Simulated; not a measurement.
# How the lattice of Na takes up heat

Sodium (Na), cubic, space group Im3̄m (No. 229), with a = 4.059 Å. The phonons behind the curve were computed with LDA from force constants that density-functional perturbation theory gave on 4 × 4 × 4 wavevectors, at the computed lattice constants.

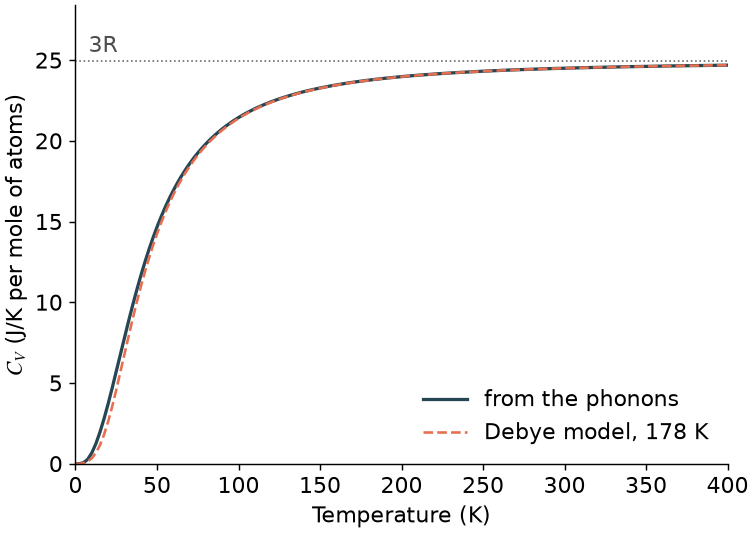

At 300 K the heat capacity is 24.5 J/K per mole of atoms, 98 % of the classical 3R = 24.9. It passes half of the classical value at 43 K. The highest phonon frequency is 137 cm⁻¹, which corresponds to 197 K: far below that temperature the stiffest modes are hardly excited. The dashed line is a Debye model with 178 K, taken from the second moment of the spectrum. It departs most near 22 K, where it is 1.1 J/K lower than the sum over the computed modes. All of this is harmonic, at constant volume.

Measured cost: 77 s on 4 threads of Arm Neoverse V1, shared host (DFPT phonons, LDA, Na, 1 atom, k-mesh 12×12×12, cutoff 1034 eV, q-mesh 4×4×4).
